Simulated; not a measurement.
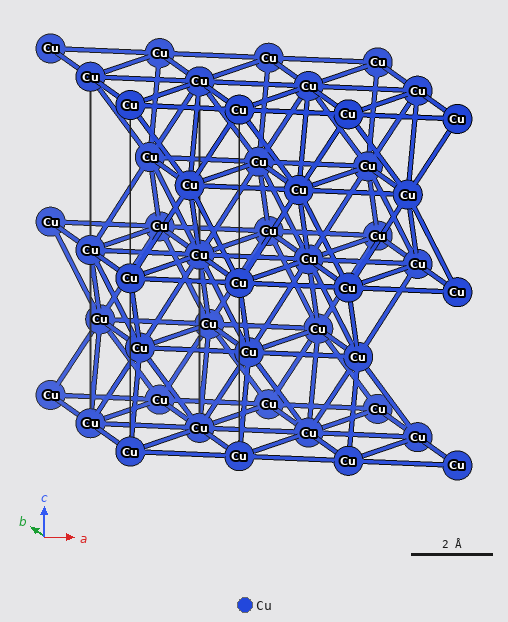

**Figure 1.** The structure as given in the input (ball-and-stick view of the cell of the calculation, repeated 3 × 2 × 1, seen slightly off an axis).

**Run report: Cu, geometry relaxation (part 1 of 2)**

Cu (P6₃/mmc, 4 atoms in the cell), computed with DFT r2SCAN, scalar-relativistic, plane waves, PAW, no spin polarisation.

The structure was made by swapping elements on the sites of another compound; it need not be a known phase. It belongs to a series of runs on one base structure; here: Ag -> Cu on all its sites, cell and atoms relaxed.

### Input
```yaml
crystal:
  lattice:
    - [2.7243669335, 0.0, 0.0]
    - [-1.3621834667, 2.3593709737, 0.0]
    - [0.0, 0.0, 8.8986359032]
  atoms:
    - { symbol: Cu, position: [0.0, 0.0, 0.0] }
    - { symbol: Cu, position: [0.0, 0.0, 0.5] }
    - { symbol: Cu, position: [0.3333333333, 0.6666666667, 0.25] }
    - { symbol: Cu, position: [0.6666666667, 0.3333333333, 0.75] }
basis:
  ecutwfc: 500
kpoints:
  mp_grid: { grid: [12, 12, 2] }
hamiltonian:
  xc: r2scan
scf:
  occupations: { method: gaussian, width: 0.1 }
output:
  forces: true
  stress: true
  eigenvalues: true
relax:
  adjacent_minimum: "off"
  f_tol: 0.05
  max_steps: 60
  cell: { stress_tol: 0.5 }
```

Run on 1 thread of Oxide Virtual Turin-like (Zen 5), 32 GiB of memory available, shared host.

Run as:
```bash
dft run input.yaml --threads 1 --pin off --max-ram 2560MiB --backend cpu --events-out ev --progress --plain --runs-dir out
```

### What the program printed
```
Engine: dft, x86_64-unknown-linux-gnu
Pseudopotentials: kind: paw
Pseudopotential: Cu, paw, valence charge 19, recommended cutoff 500 eV (meta_gga), Cu.paw
Functional definition: r2SCAN
  parameter k0 = 0.174
  parameter k1 = 0.065
  parameter a1 = 4.9479
  exchange = r2scan_x(k0 = k0, k1 = k1, a1 = a1)
  correlation = r2scan_c
Crystal: 4 atoms, lattice volume = 57.199 Å³
Basis set: ecut = 500 eV, 1389 PW (Γ), exchange–correlation on 80×80×288 points (64 copies of the dense FFT grid, shifted against one another)
Bands: 46, of which v1, the nominal top of the filled ones, is band 38 counted from 1 (37 counted from 0)
Symmetry: 24 space group operations
Space group: P63/mmc (ITA 194), of the structure as read, at distance tolerance 3.9e-5 Å
k-points: 38 of 288
Non-local potential: Cu, projectors of the file, l = 0: 3, l = 1: 2, l = 2: 3, l = 3: 1
PAW form: soft (Blöchl's): semilocal exchange-correlation on the pseudo side does not see the compensation charge
PAW frozen core: Cu, regenerated for the run's functional (the file was generated under x = pbe(κ = 0.804, μ = 0.2195149727645171), c = pbe(β = 0.06672455060314922))
PAW one-centre angular grid: Cu, 590 points (default); XC on 160 Gauss nodes
Initial density: superposition of atomic densities (neutral atoms: chi_scale 0, normalization atom), corrected by the library's trained network
Initial wavefunctions: pseudopotential atomic-orbital guess
Functional: x = r2scan, c = r2scan; τ floored in thin density (d = 2e-4 eV/Å³)
SCF iter   1: F=—  HF=-26524.098903 eV  |F-HF|=—  |Δ(HF+E_count)|=         —  Δρ=4.18e-2  dr2=5.74e-1  dr2_τ=5.25e-3  ethr=1.77e-3  ⟨swp⟩=5.3  Hψ=5493  notcnv=0  defer=47
preconditioner: auto → Kerker (q_TF=auto, 2.861 Å⁻¹)  [metal: Δε(μ)=0.062 eV  Ē_g=9.964 eV  σ=0.100 eV  W_gap=0.34  n_scr=26 (ndim 8)  ℏωp=32.6 eV  f_vac=0.000  D(μ)=1.82/eV (n_scr^D=6)]
SCF iter   2: F=—  HF=-26524.058487 eV  |F-HF|=—  |Δ(HF+E_count)|=   4.04e-2  Δρ=1.91e-2  dr2=9.06e-2  dr2_τ=5.72e-3  ethr=7.55e-4  ⟨swp⟩=2.4  Hψ=3065  notcnv=0  defer=107
SCF iter   3: F=—  HF=-26524.009896 eV  |F-HF|=—  |Δ(HF+E_count)|=   4.86e-2  Δρ=8.47e-3  dr2=2.95e-2  dr2_τ=1.81e-4  ethr=1.19e-4  ⟨swp⟩=2.1  Hψ=2939  notcnv=0  defer=107
SCF iter   4: F=—  HF=-26524.002536 eV  |F-HF|=—  |Δ(HF+E_count)|=   7.36e-3  Δρ=1.37e-3  dr2=8.68e-4  dr2_τ=3.22e-5  ethr=3.88e-5  ⟨swp⟩=1.4  Hψ=2021  notcnv=0  defer=107
SCF iter   5: F=—  HF=-26524.003841 eV  |F-HF|=—  |Δ(HF+E_count)|=   1.30e-3  Δρ=2.81e-3  dr2=2.88e-3  dr2_τ=1.47e-5  ethr=1.14e-6  ⟨swp⟩=2.0  Hψ=3090  notcnv=0  defer=107
SCF iter   6: F=—  HF=-26524.003470 eV  |F-HF|=—  |Δ(HF+E_count)|=   3.71e-4  Δρ=4.58e-4  dr2=6.59e-5  dr2_τ=7.94e-7  ethr=1.14e-6  ⟨swp⟩=2.0  Hψ=2436  notcnv=0  defer=107
SCF iter   7: F=—  HF=-26524.003488 eV  |F-HF|=—  |Δ(HF+E_count)|=   1.81e-5  Δρ=1.07e-4  dr2=6.72e-6  dr2_τ=4.07e-8  ethr=8.67e-8  ⟨swp⟩=2.0  Hψ=2491  notcnv=0  defer=107
SCF iter   8: F=—  HF=-26524.003495 eV  |F-HF|=—  |Δ(HF+E_count)|=   6.88e-6  Δρ=3.34e-5  dr2=5.08e-7  dr2_τ=6.29e-9  ethr=8.85e-9  ⟨swp⟩=2.0  Hψ=2410  notcnv=0  defer=107
SCF iter   9: F=—  HF=-26524.003496 eV  |F-HF|=—  |Δ(HF+E_count)|=   5.63e-7  Δρ=2.82e-5  dr2=3.28e-7  dr2_τ=9.45e-10  ethr=1.32e-10  ⟨swp⟩=8.3  Hψ=7916  notcnv=0
SCF iter  10: F=-26524.003496 eV  HF=-26524.003496 eV  |F-HF|=3.91e-8  |Δ(HF+E_count)|=   1.33e-8  Δρ=7.11e-6  dr2=2.08e-8  dr2_τ=3.81e-10  ethr=1.32e-10  ⟨swp⟩=2.3  Hψ=5653  notcnv=0
SCF 1 converged in 10 iterations: F = -26524.003496 eV  dr2 = 2.08e-8
  greatest PAW one-centre occupation: 1.000 electrons in one spin orbital (limit 2), on the Cu atom at site 3 (counted from 0), in its partial waves of l = 0
relax step   1: F+E_penalty+E_count = -26524.00349574 eV  Δ(F+E_penalty+E_count) = +0.000e0 eV  max|allowed force component| = 2.891e-17 eV/Å  Δτ_max = 0.0000 Å  P = -20.285 GPa  Ω = 57.199 Å³  (10 SCF iters, dr2 threshold 1.00e-7 eV, accepted)
Crystal: 4 atoms, lattice volume = 49.549 Å³
Basis set: ecut = 500 eV, 1255 PW (Γ), exchange–correlation on 80×80×288 points (64 copies of the dense FFT grid, shifted against one another)
Initial density: handed on by an earlier stage of this run
Initial wavefunctions: those handed on with the density
iter 1 solved again at ethr=1.38e-3 eV; its pass at ethr=3.10e-3 eV (dr2=1.05e0 eV) is discarded
SCF iter   1: F=—  HF=-26523.638497 eV  |F-HF|=—  |Δ(HF+E_count)|=         —  Δρ=5.90e-2  dr2=1.06e0  dr2_τ=8.13e-1  ethr=1.38e-3  ⟨swp⟩=1.2  Hψ=7602  notcnv=0
preconditioner: auto → Kerker (q_TF=auto, 2.930 Å⁻¹)  [metal: Δε(μ)=0.029 eV  Ē_g=10.655 eV  σ=0.100 eV  W_gap=0.16  n_scr=24 (ndim 8)  ℏωp=35.0 eV  f_vac=0.000  D(μ)=3.42/eV (n_scr^D=38)]
SCF iter   2: F=—  HF=-26524.877175 eV  |F-HF|=—  |Δ(HF+E_count)|=    1.24e0  Δρ=3.40e-2  dr2=2.30e-1  dr2_τ=9.81e-3  ethr=1.38e-3  ⟨swp⟩=2.7  Hψ=3064  notcnv=0
SCF iter   3: F=—  HF=-26524.777470 eV  |F-HF|=—  |Δ(HF+E_count)|=   9.97e-2  Δρ=6.68e-3  dr2=2.07e-2  dr2_τ=1.50e-4  ethr=3.02e-4  ⟨swp⟩=2.0  Hψ=3045  notcnv=0  defer=108
SCF iter   4: F=—  HF=-26524.776970 eV  |F-HF|=—  |Δ(HF+E_count)|=   5.00e-4  Δρ=2.74e-3  dr2=2.91e-3  dr2_τ=9.09e-5  ethr=2.73e-5  ⟨swp⟩=2.0  Hψ=2502  notcnv=0  defer=108
SCF iter   5: F=—  HF=-26524.782145 eV  |F-HF|=—  |Δ(HF+E_count)|=   5.17e-3  Δρ=4.22e-3  dr2=4.52e-3  dr2_τ=2.41e-5  ethr=3.83e-6  ⟨swp⟩=2.0  Hψ=3091  notcnv=0  defer=108
SCF iter   6: F=—  HF=-26524.781873 eV  |F-HF|=—  |Δ(HF+E_count)|=   2.72e-4  Δρ=2.46e-3  dr2=1.60e-3  dr2_τ=1.34e-5  ethr=3.83e-6  ⟨swp⟩=2.3  Hψ=2361  notcnv=0  defer=108
SCF iter   7: F=—  HF=-26524.781685 eV  |F-HF|=—  |Δ(HF+E_count)|=   1.88e-4  Δρ=8.35e-4  dr2=1.76e-4  dr2_τ=2.18e-6  ethr=2.10e-6  ⟨swp⟩=2.4  Hψ=2333  notcnv=0  defer=108
SCF iter   8: F=—  HF=-26524.781737 eV  |F-HF|=—  |Δ(HF+E_count)|=   5.21e-5  Δρ=9.17e-4  dr2=2.32e-4  dr2_τ=5.34e-7  ethr=2.32e-7  ⟨swp⟩=2.2  Hψ=2794  notcnv=0  defer=108
SCF iter   9: F=—  HF=-26524.781710 eV  |F-HF|=—  |Δ(HF+E_count)|=   2.67e-5  Δρ=4.91e-4  dr2=6.65e-5  dr2_τ=7.28e-7  ethr=2.32e-7  ⟨swp⟩=1.1  Hψ=1671  notcnv=0  defer=108
SCF iter  10: F=—  HF=-26524.781701 eV  |F-HF|=—  |Δ(HF+E_count)|=   8.71e-6  Δρ=1.24e-4  dr2=4.37e-6  dr2_τ=5.50e-8  ethr=8.74e-8  ⟨swp⟩=2.4  Hψ=2373  notcnv=0  defer=108
SCF iter  11: F=-26524.781701 eV  HF=-26524.781701 eV  |F-HF|=4.14e-8  |Δ(HF+E_count)|=   5.99e-7  Δρ=1.43e-5  dr2=6.04e-8  dr2_τ=8.71e-10  ethr=5.26e-10  ⟨swp⟩=7.0  Hψ=7511  notcnv=0
SCF 2 converged in 11 iterations: F = -26524.781701 eV  dr2 = 6.04e-8
relax step   2: F+E_penalty+E_count = -26524.78170078 eV  Δ(F+E_penalty+E_count) = -7.782e-1 eV  max|allowed force component| = 1.561e-17 eV/Å  Δτ_max = 0.0000 Å  P = -10.282 GPa  Ω = 49.549 Å³  energy of the carried Pulay correction = +5.370e-3 eV  (11 SCF iters, dr2 threshold 4.00e-7 eV, accepted)
Crystal: 4 atoms, lattice volume = 43.577 Å³
Basis set: ecut = 500 eV, 1103 PW (Γ), exchange–correlation on 80×80×288 points (64 copies of the dense FFT grid, shifted against one another)
iter 1 solved again at ethr=9.84e-4 eV; its pass at ethr=3.10e-3 eV (dr2=7.48e-1 eV) is discarded
SCF iter   1: F=—  HF=-26523.970020 eV  |F-HF|=—  |Δ(HF+E_count)|=         —  Δρ=5.36e-2  dr2=7.57e-1  dr2_τ=6.96e-1  ethr=9.84e-4  ⟨swp⟩=1.3  Hψ=7511  notcnv=0
preconditioner: auto → Kerker (q_TF=auto, 2.993 Å⁻¹)  [metal: Δε(μ)=0.044 eV  Ē_g=11.829 eV  σ=0.100 eV  W_gap=0.24  n_scr=12 (ndim 8)  ℏωp=37.3 eV  f_vac=0.000  D(μ)=2.80/eV (n_scr^D=38)]
SCF iter   2: F=—  HF=-26524.908808 eV  |F-HF|=—  |Δ(HF+E_count)|=   9.39e-1  Δρ=2.62e-2  dr2=1.08e-1  dr2_τ=8.05e-3  ethr=9.84e-4  ⟨swp⟩=2.4  Hψ=2930  notcnv=0
SCF iter   3: F=—  HF=-26524.851307 eV  |F-HF|=—  |Δ(HF+E_count)|=   5.75e-2  Δρ=6.64e-3  dr2=1.65e-2  dr2_τ=1.51e-4  ethr=1.43e-4  ⟨swp⟩=2.1  Hψ=3105  notcnv=0  defer=101
SCF iter   4: F=—  HF=-26524.851511 eV  |F-HF|=—  |Δ(HF+E_count)|=   2.04e-4  Δρ=2.70e-3  dr2=2.08e-3  dr2_τ=7.95e-5  ethr=2.18e-5  ⟨swp⟩=2.0  Hψ=2495  notcnv=0  defer=101
SCF iter   5: F=—  HF=-26524.855998 eV  |F-HF|=—  |Δ(HF+E_count)|=   4.49e-3  Δρ=3.89e-3  dr2=3.18e-3  dr2_τ=1.15e-5  ethr=2.73e-6  ⟨swp⟩=2.0  Hψ=3093  notcnv=0  defer=101
SCF iter   6: F=—  HF=-26524.855908 eV  |F-HF|=—  |Δ(HF+E_count)|=   8.93e-5  Δρ=3.05e-3  dr2=1.97e-3  dr2_τ=1.00e-5  ethr=2.73e-6  ⟨swp⟩=1.1  Hψ=1663  notcnv=0  defer=101
SCF iter   7: F=—  HF=-26524.855648 eV  |F-HF|=—  |Δ(HF+E_count)|=   2.60e-4  Δρ=7.15e-4  dr2=1.06e-4  dr2_τ=1.16e-6  ethr=2.59e-6  ⟨swp⟩=2.4  Hψ=2392  notcnv=0  defer=101
SCF iter   8: F=—  HF=-26524.855657 eV  |F-HF|=—  |Δ(HF+E_count)|=   8.55e-6  Δρ=4.92e-4  dr2=5.64e-5  dr2_τ=1.27e-7  ethr=1.39e-7  ⟨swp⟩=2.3  Hψ=2853  notcnv=0  defer=101
SCF iter   9: F=—  HF=-26524.855649 eV  |F-HF|=—  |Δ(HF+E_count)|=   7.56e-6  Δρ=2.31e-4  dr2=1.26e-5  dr2_τ=1.52e-7  ethr=7.42e-8  ⟨swp⟩=1.1  Hψ=1676  notcnv=0  defer=101
SCF iter  10: F=—  HF=-26524.855647 eV  |F-HF|=—  |Δ(HF+E_count)|=   1.79e-6  Δρ=5.51e-5  dr2=7.43e-7  dr2_τ=9.82e-9  ethr=1.66e-8  ⟨swp⟩=2.7  Hψ=2434  notcnv=0  defer=101
SCF iter  11: F=-26524.855647 eV  HF=-26524.855647 eV  |F-HF|=5.63e-9  |Δ(HF+E_count)|=   1.06e-7  Δρ=5.79e-6  dr2=8.85e-9  dr2_τ=1.75e-10  ethr=5.26e-10  ⟨swp⟩=7.1  Hψ=6524  notcnv=0
SCF 3 converged in 11 iterations: F = -26524.855647 eV  dr2 = 8.85e-9
relax step   3: F+E_penalty+E_count = -26524.85564723 eV  Δ(F+E_penalty+E_count) = -7.395e-2 eV  max|allowed force component| = 1.388e-17 eV/Å  Δτ_max = 0.0000 Å  P = +9.146 GPa  Ω = 43.577 Å³  energy of the carried Pulay correction = +1.013e-2 eV  (11 SCF iters, dr2 threshold 4.00e-7 eV, accepted)
Crystal: 4 atoms, lattice volume = 46.199 Å³
Basis set: ecut = 500 eV, 1183 PW (Γ), exchange–correlation on 80×80×288 points (64 copies of the dense FFT grid, shifted against one another)
iter 1 solved again at ethr=3.50e-4 eV; its pass at ethr=3.10e-3 eV (dr2=2.66e-1 eV) is discarded
SCF iter   1: F=—  HF=-26524.737882 eV  |F-HF|=—  |Δ(HF+E_count)|=         —  Δρ=3.07e-2  dr2=2.67e-1  dr2_τ=1.60e-1  ethr=3.50e-4  ⟨swp⟩=1.5  Hψ=7254  notcnv=0
preconditioner: auto → Kerker (q_TF=auto, 2.964 Å⁻¹)  [metal: Δε(μ)=0.027 eV  Ē_g=11.581 eV  σ=0.100 eV  W_gap=0.15  n_scr=24 (ndim 8)  ℏωp=36.2 eV  f_vac=0.000  D(μ)=3.31/eV (n_scr^D=38)]
SCF iter   2: F=—  HF=-26524.943606 eV  |F-HF|=—  |Δ(HF+E_count)|=   2.06e-1  Δρ=2.04e-2  dr2=7.94e-2  dr2_τ=3.02e-3  ethr=3.50e-4  ⟨swp⟩=2.1  Hψ=2904  notcnv=0
SCF iter   3: F=—  HF=-26524.911127 eV  |F-HF|=—  |Δ(HF+E_count)|=   3.25e-2  Δρ=2.63e-3  dr2=1.79e-3  dr2_τ=4.37e-5  ethr=1.04e-4  ⟨swp⟩=2.0  Hψ=3023  notcnv=0  defer=94
SCF iter   4: F=—  HF=-26524.911759 eV  |F-HF|=—  |Δ(HF+E_count)|=   6.32e-4  Δρ=1.40e-3  dr2=7.36e-4  dr2_τ=1.31e-5  ethr=2.36e-6  ⟨swp⟩=2.0  Hψ=3138  notcnv=0  defer=94
SCF iter   5: F=—  HF=-26524.913172 eV  |F-HF|=—  |Δ(HF+E_count)|=   1.41e-3  Δρ=2.94e-3  dr2=2.04e-3  dr2_τ=8.40e-6  ethr=9.68e-7  ⟨swp⟩=2.0  Hψ=3098  notcnv=0  defer=94  recentre
SCF iter   6: F=—  HF=-26524.912713 eV  |F-HF|=—  |Δ(HF+E_count)|=   4.59e-4  Δρ=1.59e-3  dr2=4.37e-4  dr2_τ=4.02e-6  ethr=9.68e-7  ⟨swp⟩=2.0  Hψ=2422  notcnv=0  defer=94
SCF iter   7: F=—  HF=-26524.912831 eV  |F-HF|=—  |Δ(HF+E_count)|=   1.18e-4  Δρ=9.37e-4  dr2=1.74e-4  dr2_τ=2.06e-6  ethr=5.75e-7  ⟨swp⟩=2.0  Hψ=2507  notcnv=0  defer=94
SCF iter   8: F=—  HF=-26524.912833 eV  |F-HF|=—  |Δ(HF+E_count)|=   2.53e-6  Δρ=1.02e-4  dr2=1.93e-6  dr2_τ=8.11e-8  ethr=2.29e-7  ⟨swp⟩=2.0  Hψ=2484  notcnv=0  defer=94
SCF iter   9: F=—  HF=-26524.912835 eV  |F-HF|=—  |Δ(HF+E_count)|=   1.76e-6  Δρ=5.10e-5  dr2=7.36e-7  dr2_τ=2.32e-9  ethr=5.26e-10  ⟨swp⟩=7.4  Hψ=7468  notcnv=0
SCF iter  10: F=-26524.912835 eV  HF=-26524.912835 eV  |F-HF|=9.75e-8  |Δ(HF+E_count)|=   8.80e-8  Δρ=2.06e-5  dr2=1.24e-7  dr2_τ=1.64e-9  ethr=5.26e-10  ⟨swp⟩=3.0  Hψ=4779  notcnv=0
SCF 4 converged in 10 iterations: F = -26524.912835 eV  dr2 = 1.24e-7
relax step   4: F+E_penalty+E_count = -26524.91283479 eV  Δ(F+E_penalty+E_count) = -5.719e-2 eV  max|allowed force component| = 4.626e-18 eV/Å  Δτ_max = 0.0000 Å  P = -1.302 GPa  Ω = 46.199 Å³  energy of the carried Pulay correction = +7.973e-3 eV  (10 SCF iters, dr2 threshold 4.00e-7 eV, accepted)
Crystal: 4 atoms, lattice volume = 45.819 Å³
Basis set: ecut = 500 eV, 1157 PW (Γ), exchange–correlation on 80×80×288 points (64 copies of the dense FFT grid, shifted against one another)
iter 1 solved again at ethr=6.73e-6 eV; its pass at ethr=3.10e-3 eV (dr2=5.11e-3 eV) is discarded
SCF iter   1: F=—  HF=-26524.910791 eV  |F-HF|=—  |Δ(HF+E_count)|=         —  Δρ=4.06e-3  dr2=4.63e-3  dr2_τ=3.06e-3  ethr=6.73e-6  ⟨swp⟩=1.4  Hψ=5657  notcnv=0
preconditioner: auto → Kerker (q_TF=auto, 2.968 Å⁻¹)  [metal: Δε(μ)=0.047 eV  Ē_g=11.592 eV  σ=0.100 eV  W_gap=0.25  n_scr=24 (ndim 8)  ℏωp=36.4 eV  f_vac=0.000  D(μ)=3.37/eV (n_scr^D=38)]
SCF iter   2: F=—  HF=-26524.915189 eV  |F-HF|=—  |Δ(HF+E_count)|=   4.40e-3  Δρ=2.51e-3  dr2=1.17e-3  dr2_τ=4.98e-5  ethr=6.09e-6  ⟨swp⟩=2.0  Hψ=2586  notcnv=0
SCF iter   3: F=—  HF=-26524.914681 eV  |F-HF|=—  |Δ(HF+E_count)|=   5.09e-4  Δρ=3.61e-4  dr2=4.29e-5  dr2_τ=7.18e-7  ethr=1.54e-6  ⟨swp⟩=2.0  Hψ=2552  notcnv=0
SCF iter   4: F=—  HF=-26524.914696 eV  |F-HF|=—  |Δ(HF+E_count)|=   1.51e-5  Δρ=1.87e-4  dr2=1.23e-5  dr2_τ=2.77e-7  ethr=5.64e-8  ⟨swp⟩=2.0  Hψ=2577  notcnv=0
SCF iter   5: F=—  HF=-26524.914721 eV  |F-HF|=—  |Δ(HF+E_count)|=   2.55e-5  Δρ=3.67e-4  dr2=3.14e-5  dr2_τ=9.67e-8  ethr=1.62e-8  ⟨swp⟩=2.0  Hψ=3197  notcnv=0
SCF iter   6: F=—  HF=-26524.914720 eV  |F-HF|=—  |Δ(HF+E_count)|=   1.31e-6  Δρ=3.05e-4  dr2=2.18e-5  dr2_τ=1.28e-7  ethr=1.62e-8  ⟨swp⟩=1.0  Hψ=1748  notcnv=0
SCF iter   7: F=—  HF=-26524.914717 eV  |F-HF|=—  |Δ(HF+E_count)|=   3.32e-6  Δρ=1.00e-4  dr2=2.41e-6  dr2_τ=2.14e-8  ethr=1.62e-8  ⟨swp⟩=2.5  Hψ=2583  notcnv=0
SCF iter   8: F=-26524.914716 eV  HF=-26524.914716 eV  |F-HF|=8.31e-8  |Δ(HF+E_count)|=   3.48e-7  Δρ=2.00e-5  dr2=1.01e-7  dr2_τ=1.85e-10  ethr=5.26e-10  ⟨swp⟩=2.2  Hψ=5958  notcnv=0
SCF 5 converged in 8 iterations: F = -26524.914716 eV  dr2 = 1.01e-7
```

Time and hardware: the r2SCAN cell relaxation behind this (4 atoms in its input) needed 69 s on one thread of virtual AMD Turin (Zen 5). The machine was shared with other jobs. The program was a development build.
